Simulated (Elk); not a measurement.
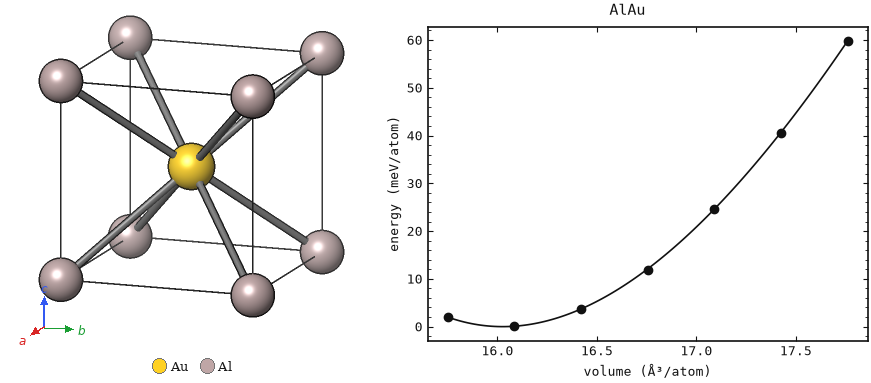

The plot gives the computed energy against volume for AlAu, space group Pm-3m (No. 221). The conventional cell is drawn beside the plot.

Cell as given: a = 3.224 Å, b = 3.224 Å, c = 3.224 Å, α = 90.00°, β = 90.00°, γ = 90.00°; 2 atoms.

Calculation (Elk 11.2.3 (patched build)): all-electron LAPW DFT, no spin polarisation; energies at scaled volumes of the given cell, shape and fractions fixed, counted from the fit's minimum, third-order Birch-Murnaghan fit. Level: PBEsol.

k mesh 8×8×8; occupations Fermi–Dirac; smearing width 0.05 eV; potentials APW+lo converged; program settings rgkmax 10.

Give the fitted equation-of-state parameters.

Answer. A third-order Birch–Murnaghan fit gives V0 = 16.03 Å³/atom, B0 = 129 GPa and B′ = 5.9.

Keep in mind: spin-orbit coupling left out, heavy elements.

Cost: the PBEsol single point behind this (2 atoms in its input) took 4.4 min of wall time on 2 threads of Arm Neoverse V2. The command was `OMP_NUM_THREADS=2 elk`. The host was shared with other jobs.
